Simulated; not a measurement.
# C2H4NSb: one molecule under many settings

Aim: run C2H4NSb under a spread of inputs, and see what each costs and gives.

Computed with an electronic-structure code, Gaussian basis. Level: the settings change from run to run.

**1. The molecule**

The geometry comes from an earlier relaxation with PBE0-D4 in a triple-zeta def2 set; it is a stationary point, not always the lowest conformer. Sb takes a core potential in def2 sets; no spin-orbit term is included.

SMILES `C=C=[N][SbH2]`, 8 atoms, charge 0, spin multiplicity 1.

Atoms are counted from 1 here; the program's logs count them from 0.

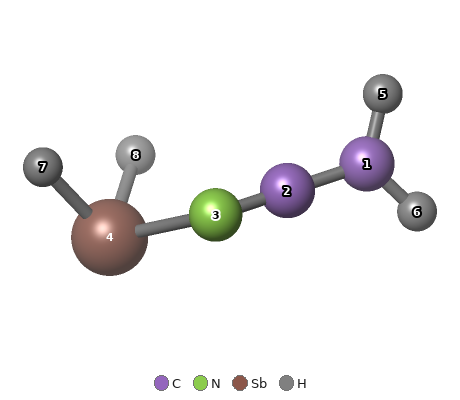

The structure; carbon purple, nitrogen green, antimony brown, hydrogen grey; atoms are numbered from 1 in the order of the file.

**2. rPW86-PBE/def2-mTZVP**

in.yaml

```yaml
crystal:
  periodic: [false, false, false]
  atoms:
    - {symbol: C, position_ang: [0.226951, 1.834930, 0.168543]}
    - {symbol: C, position_ang: [-0.122927, 0.702236, -0.396606]}
    - {symbol: N, position_ang: [-0.436930, -0.310824, -0.976376]}
    - {symbol: Sb, position_ang: [-0.867491, -2.084398, 0.002541]}
    - {symbol: H, position_ang: [1.273106, 2.073496, 0.300534]}
    - {symbol: H, position_ang: [-0.527078, 2.539808, 0.489608]}
    - {symbol: H, position_ang: [0.285129, -2.944550, -0.919759]}
    - {symbol: H, position_ang: [0.261441, -1.867797, 1.275715]}
basis:
  gaussian: {orbitals: def2-mTZVP}
hamiltonian: {xc: {name: rPW86-PBE}}
```

Run with:

```sh
$ dft run in.yaml --threads 2 --pin off --events-out ev --progress --plain --max-ram 4352MiB
```

Standard output:

```text
Functional definition: rPW86-PBE
  name "rPW86-PBE"
  cite "Murray, Lee & Langreth, J. Chem. Theory Comput. 5, 2754 (2009) doi:10.1021/ct900365q"
  cite "Perdew, Burke & Ernzerhof, Phys. Rev. Lett. 77, 3865 (1996) doi:10.1103/PhysRevLett.77.3865"
  parent pbe
  exchange = rpw86_x
  correlation = pbe_c
1054 factors; their error is unknown
mean field evaluation 1: about -10167.4823 eV, gradient 7.4e1 eV
mean field evaluation 2: about -10087.5192 eV, gradient 1.6e2 eV
mean field evaluation 4: about -10178.8540 eV, gradient 2.6e1 eV
mean field evaluation 8: about -10180.6064 eV, gradient 2.7e-1 eV
mean field evaluation 16: about -10180.5775 eV, gradient 1.4e-3 eV
mean field -10180.57748979 eV, -374.1293221066 hartree, gradient 3.6e-5 eV, S^2 0.000000; 0 other end points of the search recorded, 0 dependent functions left out
reference -10180.57760633 eV, -374.1293263891 hartree; 23, 23 occupied and 82, 82 virtual orbitals, 1054 factors
Total energy: -10180.57760633 eV, -374.1293263891 hartree
```

Run time: 2.5 s. Hardware: 2 threads of Intel Xeon Platinum 8375C at 2.90GHz, shared host.

**3. BHLYP/def2-SVP**

Set apart from the defaults: charge +1, multiplicity 2, D4 dispersion.

Changes to in.yaml since step 2:

```diff
@@ -12,3 +12,6 @@
 basis:
-  gaussian: {orbitals: def2-mTZVP}
-hamiltonian: {xc: {name: rPW86-PBE}}
+  gaussian: {orbitals: def2-SVP}
+total_charge: 1
+magnetization: {spin_polarized: true, initial_magnetization: 1}
+hamiltonian: {xc: {name: BHLYP}, dispersion: d4}
+output: {forces: true}
```

Same command.

Standard output:

```text
Functional definition: BHLYP
  name "BHLYP"
  cite "Becke, J. Chem. Phys. 98, 1372 (1993) doi:10.1063/1.464304"
  cite "Becke, Phys. Rev. A 38, 3098 (1988) doi:10.1103/PhysRevA.38.3098"
  cite "Lee, Yang & Parr, Phys. Rev. B 37, 785 (1988) doi:10.1103/PhysRevB.37.785"
  parameter a = 0.5
  exchange = (1 - a)*b88_x + a*exact_x
  correlation = lyp_c
970 factors; integrals over basis functions are off by at most 1.2e-3 eV
mean field evaluation 1: about -10137.3445 eV, gradient 4.3e1 eV
mean field evaluation 2: about -10116.2381 eV, gradient 6.9e1 eV
mean field evaluation 4: about -10149.0250 eV, gradient 7.0e0 eV
mean field evaluation 8: about -10149.7857 eV, gradient 5.0e-1 eV
mean field evaluation 16: about -10149.8029 eV, gradient 9.7e-3 eV
mean field -10149.80286583 eV, -372.9983755359 hartree, gradient 6.7e-5 eV, S^2 0.786196; 0 other end points of the search recorded, 0 dependent functions left out
the calculation of the forces begins
reference -10149.80302764 eV, -372.9983814822 hartree; 23, 22 occupied and 65, 66 virtual orbitals, 970 factors
Total energy: -10149.99571967 eV, -373.0054627835 hartree
Atom 0 at     0.226951     1.834930     0.168543 Å, force     0.680427     2.246654     1.048399 eV/Å
Atom 1 at    -0.122927     0.702236    -0.396606 Å, force    -1.656632    -5.086936    -3.699538 eV/Å
Atom 2 at    -0.436930    -0.310824    -0.976376 Å, force     1.589526     4.717009     2.039920 eV/Å
Atom 3 at    -0.867491    -2.084398     0.002541 Å, force    -0.543056    -2.497160     0.602071 eV/Å
Atom 4 at     1.273106     2.073496     0.300534 Å, force     0.280818     0.050054     0.113669 eV/Å
Atom 5 at    -0.527078     2.539808     0.489608 Å, force    -0.191993     0.221002     0.065467 eV/Å
Atom 6 at     0.285129    -2.944550    -0.919759 Å, force    -0.154889     0.109820     0.041002 eV/Å
Atom 7 at     0.261441    -1.867797     1.275715 Å, force    -0.004199     0.239558    -0.210990 eV/Å
Dipole moment:     0.364966     1.168194     0.246727 e Å
```

Wall time 2.5 s (2 threads of Intel Xeon Platinum 8375C at 2.90GHz, shared host); peak memory 0.25 GiB.

Largest force 6.504 eV/Å, ⟨S²⟩ 0.786.

**4. wB97X-V/STO-3G**

This run has unrestricted orbitals.

Changes to in.yaml since step 3:

```diff
@@ -12,6 +12,5 @@
 basis:
-  gaussian: {orbitals: def2-SVP}
-total_charge: 1
-magnetization: {spin_polarized: true, initial_magnetization: 1}
-hamiltonian: {xc: {name: BHLYP}, dispersion: d4}
+  gaussian: {orbitals: STO-3G}
+magnetization: {spin_polarized: true, initial_magnetization: 0}
+hamiltonian: {xc: {name: wB97X-V}}
 output: {forces: true}
```

The command is unchanged.

Standard output:

```text
Functional definition: wB97X-V
  name "wB97X-V"
  cite "Mardirossian & Head-Gordon, Phys. Chem. Chem. Phys. 16, 9904 (2014) doi:10.1039/C3CP54374A"
  cite "Becke, J. Chem. Phys. 107, 8554 (1997) doi:10.1063/1.475007"
  cite "Vydrov & Van Voorhis, J. Chem. Phys. 133, 244103 (2010) doi:10.1063/1.3521275"
  parameter omega = 0.3/bohr
  parameter cx = 0.167
  parameter cx1 = 0.603
  parameter cx2 = 1.194
  parameter css0 = 0.556
  parameter css1 = -0.257
  parameter cos0 = 1.219
  parameter cos1 = -1.850
  parameter b = 6.0
  parameter c = 0.01
  exchange = spin_sum(e_x_unif_sr(omega)*poly(b97_u_x, 1 - cx, cx1, cx2)) + cx*exact_x_sr(omega) + exact_x_lr(omega)
  correlation = spin_sum(e_c_pw_same_spin*poly(b97_u_same, css0, css1))
      + integral(e_c_pw_opposite_spin*poly(b97_u_opposite, cos0, cos1)) + vv10(b, c)
542 factors; integrals over basis functions are off by at most 3.0e-5 eV
157 factors; integrals over basis functions are off by at most 1.7e-6 eV
mean field evaluation 1: about -173736.5903 eV, gradient 1.3e1 eV
mean field evaluation 2: about -173736.6543 eV, gradient 1.4e1 eV
mean field evaluation 4: about -173737.5773 eV, gradient 8.6e-1 eV
mean field evaluation 8: about -173737.4764 eV, gradient 7.6e-3 eV
mean field -173737.47638031 eV, -6384.7344934853 hartree, gradient 4.2e-5 eV, S^2 0.000000; 0 other end points of the search recorded, 0 dependent functions left out
the calculation of the forces begins
reference -173737.47637914 eV, -6384.7344934423 hartree; 37, 37 occupied and 9, 9 virtual orbitals, 542 factors
Total energy: -173737.47637914 eV, -6384.7344934423 hartree
Atom 0 at     0.226951     1.834930     0.168543 Å, force     0.062175     0.157788     0.003526 eV/Å
Atom 1 at    -0.122927     0.702236    -0.396606 Å, force     0.823270     2.719776     1.758155 eV/Å
Atom 2 at    -0.436930    -0.310824    -0.976376 Å, force    -1.067878    -3.489633    -1.846740 eV/Å
Atom 3 at    -0.867491    -2.084398     0.002541 Å, force     1.343627    -0.254495     0.133902 eV/Å
Atom 4 at     1.273106     2.073496     0.300534 Å, force     0.316778     0.169780     0.127453 eV/Å
Atom 5 at    -0.527078     2.539808     0.489608 Å, force    -0.172824     0.331435     0.085316 eV/Å
Atom 6 at     0.285129    -2.944550    -0.919759 Å, force    -0.664226     0.438859     0.404237 eV/Å
Atom 7 at     0.261441    -1.867797     1.275715 Å, force    -0.640921    -0.073509    -0.665849 eV/Å
Dipole moment:     0.102709    -0.339091     0.230588 e Å
```

Wall time 4.2 s (2 threads of Intel Xeon Platinum 8375C at 2.90GHz, shared host); peak memory 0.29 GiB.

Largest force 4.090 eV/Å, dipole 2.03 D, ⟨S²⟩ 0.000.

**5. PBE-QIDH/def2-mTZVP**

Options: atoms shaken by 0.15 Å, finite nuclei, high accuracy.

in.yaml

```yaml
crystal:
  periodic: [false, false, false]
  atoms:
    - {symbol: C, position_ang: [-0.080677, 1.798022, 0.132120]}
    - {symbol: C, position_ang: [-0.438377, 0.778490, -0.421309]}
    - {symbol: N, position_ang: [-0.553196, -0.516366, -1.025073]}
    - {symbol: Sb, position_ang: [-0.939427, -2.063686, 0.042367]}
    - {symbol: H, position_ang: [1.297510, 1.889220, 0.046348]}
    - {symbol: H, position_ang: [-0.528200, 2.500734, 0.635555]}
    - {symbol: H, position_ang: [0.332649, -3.034138, -0.943390]}
    - {symbol: H, position_ang: [0.460829, -1.717860, 1.300412]}
basis:
  gaussian: {orbitals: def2-mTZVP, nuclear_model: gaussian}
hamiltonian: {xc: {name: PBE-QIDH}}
accuracy: high
output: {forces: true}
```

Launched as before.

Standard output:

```text
Functional definition: PBE-QIDH
  name "PBE-QIDH"
  cite "Brémond, Sancho-García, Pérez-Jiménez & Adamo, J. Chem. Phys. 141, 031101 (2014) doi:10.1063/1.4890314"
  cite "Perdew, Burke & Ernzerhof, Phys. Rev. Lett. 77, 3865 (1996) doi:10.1103/PhysRevLett.77.3865"
  parameter a = 3^(-1/3)
  parameter c = 1/3
  exchange = (1 - a)*pbe_x + a*exact_x
  correlation = (1 - c)*pbe_c + c*(mp2_os + mp2_ss)
2251 factors; integrals over basis functions are off by at most 1.8e-8 eV
mean field evaluation 1: about -10139.1860 eV, gradient 3.7e1 eV
mean field evaluation 2: about -10139.3267 eV, gradient 3.7e1 eV
mean field evaluation 4: about -10142.6225 eV, gradient 8.9e0 eV
mean field evaluation 8: about -10142.8150 eV, gradient 4.2e-1 eV
mean field evaluation 16: about -10142.8165 eV, gradient 6.2e-4 eV
mean field -10142.81652088 eV, -372.7416320944 hartree, gradient 7.1e-8 eV, S^2 0.000000; 0 other end points of the search recorded, 0 dependent functions left out; unrestricted orbitals would lower it
7 core orbitals not correlated: weight in the atoms' cores, before any rotation towards them, 1.000 or more for the frozen orbitals, at most 0.000 for the correlated occupied ones
reference -10142.81652211 eV, -372.7416321398 hartree; 16, 16 occupied and 82, 82 virtual orbitals, 2251 factors
second order -18.87826068 eV of doubles, -0.00000000 eV of singles
the calculation of the forces begins
Total energy: -10149.10927568 eV, -372.9728865677 hartree
Atom 0 at    -0.080677     1.798022     0.132120 Å, force     8.744197     1.964600    -0.101553 eV/Å
Atom 1 at    -0.438377     0.778490    -0.421309 Å, force    -2.347554   -14.060811    -6.111735 eV/Å
Atom 2 at    -0.553196    -0.516366    -1.025073 Å, force     0.628838    10.944460     1.542003 eV/Å
Atom 3 at    -0.939427    -2.063686     0.042367 Å, force     2.506584    -2.714282     1.914736 eV/Å
Atom 4 at     1.297510     1.889220     0.046348 Å, force    -4.431799    -0.126329     0.450123 eV/Å
Atom 5 at    -0.528200     2.500734     0.635555 Å, force    -2.386777     3.717056     2.355345 eV/Å
Atom 6 at     0.332649    -3.034138    -0.943390 Å, force    -1.285311     0.713053     0.890463 eV/Å
Atom 7 at     0.460829    -1.717860     1.300412 Å, force    -1.428179    -0.437748    -0.939383 eV/Å
Dipole moment:    -0.075775     0.247871     0.337008 e Å
```

It took 16 s on 2 threads of Intel Xeon Platinum 8375C at 2.90GHz, shared host; peak memory 0.55 GiB.

Largest force 15.510 eV/Å, dipole 2.04 D.

**6. PBE0-DH/def2-mTZVP**

This run has high accuracy.

in.yaml

```yaml
crystal:
  periodic: [false, false, false]
  atoms:
    - {symbol: C, position_ang: [0.226951, 1.834930, 0.168543]}
    - {symbol: C, position_ang: [-0.122927, 0.702236, -0.396606]}
    - {symbol: N, position_ang: [-0.436930, -0.310824, -0.976376]}
    - {symbol: Sb, position_ang: [-0.867491, -2.084398, 0.002541]}
    - {symbol: H, position_ang: [1.273106, 2.073496, 0.300534]}
    - {symbol: H, position_ang: [-0.527078, 2.539808, 0.489608]}
    - {symbol: H, position_ang: [0.285129, -2.944550, -0.919759]}
    - {symbol: H, position_ang: [0.261441, -1.867797, 1.275715]}
basis:
  gaussian: {orbitals: def2-mTZVP}
hamiltonian: {xc: {name: PBE0-DH}}
accuracy: high
```

Same command.

Standard output:

```text
Functional definition: PBE0-DH
  name "PBE0-DH"
  cite "Brémond & Adamo, J. Chem. Phys. 135, 024106 (2011) doi:10.1063/1.3604569"
  cite "Perdew, Burke & Ernzerhof, Phys. Rev. Lett. 77, 3865 (1996) doi:10.1103/PhysRevLett.77.3865"
  parameter a = 1/2
  parameter c = 1/8
  exchange = (1 - a)*pbe_x + a*exact_x
  correlation = (1 - c)*pbe_c + c*(mp2_os + mp2_ss)
2211 factors; integrals over basis functions are off by at most 1.4e-8 eV
mean field evaluation 1: about -10151.6273 eV, gradient 4.4e1 eV
mean field evaluation 2: about -10151.7293 eV, gradient 4.4e1 eV
mean field evaluation 4: about -10156.1040 eV, gradient 6.6e0 eV
mean field evaluation 8: about -10156.2002 eV, gradient 6.1e-1 eV
mean field evaluation 16: about -10156.2011 eV, gradient 7.9e-5 eV
mean field -10156.20113648 eV, -373.2335076453 hartree, gradient 4.2e-8 eV, S^2 0.000000; 0 other end points of the search recorded, 0 dependent functions left out
7 core orbitals not correlated: weight in the atoms' cores, before any rotation towards them, 1.000 or more for the frozen orbitals, at most 0.000 for the correlated occupied ones
reference -10156.20113851 eV, -373.2335077198 hartree; 16, 16 occupied and 82, 82 virtual orbitals, 2211 factors
second order -19.86575099 eV of doubles, -0.00000000 eV of singles
Total energy: -10158.68435738 eV, -373.3247643302 hartree
```

Run time: 6 s. Hardware: 2 threads of Intel Xeon Platinum 8375C at 2.90GHz, shared host; peak memory 0.41 GiB.

**7. HSE06/def2-TZVPD**

This run has atoms shaken by 0.03 Å, a grid of angular degree 47, D4 dispersion.

in.yaml

```yaml
crystal:
  periodic: [false, false, false]
  atoms:
    - {symbol: C, position_ang: [0.243991, 1.787384, 0.151027]}
    - {symbol: C, position_ang: [-0.107777, 0.728160, -0.363495]}
    - {symbol: N, position_ang: [-0.407971, -0.330086, -0.945373]}
    - {symbol: Sb, position_ang: [-0.857836, -2.147807, 0.005686]}
    - {symbol: H, position_ang: [1.259492, 2.074537, 0.301922]}
    - {symbol: H, position_ang: [-0.561862, 2.530073, 0.499561]}
    - {symbol: H, position_ang: [0.304531, -2.996131, -0.944637]}
    - {symbol: H, position_ang: [0.242208, -1.844451, 1.234296]}
basis:
  gaussian: {orbitals: def2-TZVPD, final_grid: {core_spheres: 20, valence_spheres: 16, degree: 47}}
hamiltonian: {xc: {name: HSE06}, dispersion: d4}
```

Launched as before.

Standard output:

```text
Functional definition: HSE06
  name "HSE06"
  cite "Heyd, Scuseria & Ernzerhof, J. Chem. Phys. 118, 8207 (2003) doi:10.1063/1.1564060"
  cite "Krukau, Vydrov, Izmaylov & Scuseria, J. Chem. Phys. 125, 224106 (2006) doi:10.1063/1.2404663"
  cite "Heyd & Scuseria, J. Chem. Phys. 120, 7274 (2004) doi:10.1063/1.1668634"
  cite "Ernzerhof & Perdew, J. Chem. Phys. 109, 3313 (1998) doi:10.1063/1.476928"
  cite "Perdew, Burke & Ernzerhof, Phys. Rev. Lett. 77, 3865 (1996) doi:10.1103/PhysRevLett.77.3865"
  parent pbe
  parameter a = 0.25
  parameter omega = 0.11/bohr
  # The whole range is PBE's own exchange, as in plane waves. The composition of these papers is wPBEh.
  exchange = pbe_x - a*pbe_x_sr(omega) + a*exact_x_sr(omega)
  correlation = pbe_c
1214 factors; their error is unknown
136 factors; integrals over basis functions are off by at most 6.5e-7 eV
mean field evaluation 1: about -10152.7569 eV, gradient 6.0e1 eV
mean field evaluation 2: about -10124.7362 eV, gradient 1.0e2 eV
mean field evaluation 4: about -10161.3596 eV, gradient 8.4e0 eV
mean field evaluation 8: about -10161.4879 eV, gradient 1.1e-1 eV
mean field evaluation 16: about -10161.6524 eV, gradient 6.4e-4 eV
mean field -10161.65238187 eV, -373.4338372182 hartree, gradient 6.8e-5 eV, S^2 0.000000; 0 other end points of the search recorded, 0 dependent functions left out
reference -10161.65242921 eV, -373.4338389581 hartree; 23, 23 occupied and 180, 180 virtual orbitals, 1214 factors
Total energy: -10161.78907737 eV, -373.4388606852 hartree
```

Wall time 4.5 s (2 threads of Intel Xeon Platinum 8375C at 2.90GHz, shared host); peak memory 0.41 GiB.

[end of part 1 of 2]
